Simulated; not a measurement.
System: ZrSe2 (P-3m1).

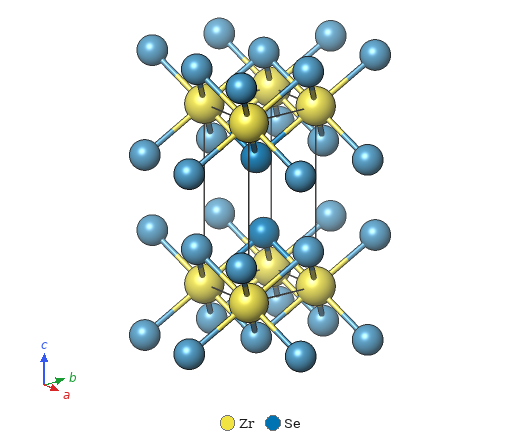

The structure (zirconium yellow, selenium blue). Some periodic images of atoms are drawn too.

```
Zr Se
1.0
     3.76600    0.00000    0.00000
    -1.88300    3.26145    0.00000
     0.00000    0.00000    6.15000
Zr Se
1 2
Cartesian
  0.0000 0.0000 0.0000
  1.8830 1.0872 4.5630
  0.0000 2.1743 1.5870
```

Geometry: measured lattice cell, ions relaxed with PBE; the structure entry is the Materials Project's. The runs that relaxed it are not among those shown.

Gaps computed with an electronic-structure code without a self-energy: LDA 0.13 eV, PBE 0.21 eV, PBE+SOC 0.07 eV, HSE06 0.85 eV and PBE0 1.51 eV. The mean ε∞ by PBE perturbation theory is 13.74.

What gap should G0W0 on PBE give (6×6×4 mesh, 485 empty bands, screening to 200 eV, PAW set soft_1 files)?

About 0.95 eV: on its mesh the run moves the gap from 0.20 eV by +0.75 eV. Among the scalar-relativistic levels given, HSE06 is nearest (−0.10 eV). One-shot corrections scale roughly with one over ε∞, here 0.07. Spin-orbit coupling is not in that value; its −0.14 eV at the PBE level would bring it to about 0.80 eV. Bands and cutoff are finite, so the gap is not at the basis limit. The miss can reach some tenths of an eV and take either sign; the mesh is an error of its own. The 6×6×4 mesh is coarse for this cell (its supercell is 23 Å along the shortest edge). The RPA ε∞ on it, from the PBE start, is 8.18 and 23.29; such meshes misread the long-range screening, most where the gap is narrow. The many-body steps are scalar-relativistic: spin-orbit coupling is not in them.

Measured cost of this study's runs, whether or not they are used above (ZrSe2, 3 atoms, cutoff 420 eV), all on 1 × NVIDIA H100 80GB HBM3 (shared by up to 6 runs) with 3 threads of AMD EPYC 7R13 (Zen 3), shared host:

| run | level | k-mesh | empty bands | screening cutoff | frequencies | wall time |
| --- | --- | --- | --- | --- | --- | --- |
| SCF and bands | PBE | 12×12×4 | – | – | – | 8.3 s |
| G0W0 | PBE | 6×6×4 | 485 | 200 eV | contour deformation | 65 s |
| SCF and bands | HSE06 | 6×6×2 | – | – | – | 18 s |
| SCF and bands | PBE, spin-orbit | 12×12×4 | – | – | – | 16 s |
| dielectric response | PBE | 6×6×4 | – | – | – | 2.1 min |
| SCF and bands | PBE0 | 6×6×2 | – | – | – | 23 s |
| SCF and bands | LDA | 12×12×4 | – | – | – | 7.9 s |

[Paths, hosts, dates, memory and timing lines, banners, echoed tables and standing remarks are left out of the program output.]

[Logs are printed without paths, hosts, clocks, repeated set-up lines and the standing remarks that a program may print on its own settings, such as how far it seeks lower states.]

[Runs of the session that timed out or met a known fault of the program may be left out.]

[Cells called generated may have been cut or substituted from an entry of the Crystallography Open Database or the Materials Project.]

[Hosts, paths, dates, database ids (printed as entryN), source tags and the programs' standing remarks are cut or masked in the printed files.]
